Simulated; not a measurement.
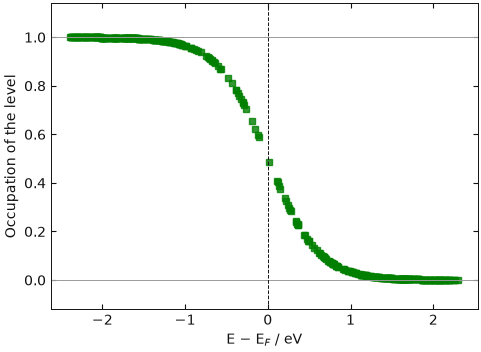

Occupations of the one-electron levels of the k mesh against their energy, from a run on PtSe2, space group P-3m1 (No. 164), 3 atoms in the cell, with the program.

Which smearing scheme was used (Fermi-Dirac, Gaussian, Methfessel-Paxton or cold), and about what width?

Answer. Fermi-Dirac smearing with a width of 0.3 eV. The occupations stay between 0 and 1 and have long exponential tails; the slope at the Fermi level is 1/(4 × width).

Is that width safe?

Answer. It is wide: energies, forces and moments pick up smearing errors, and small gaps get partly filled, so it should be reduced or extrapolated to zero width.

Run time: the run behind this (3 atoms in its input) took 16 min (wall time) on one thread of Arm Neoverse V1. The host was shared, so the time is rough. The program was a development build.
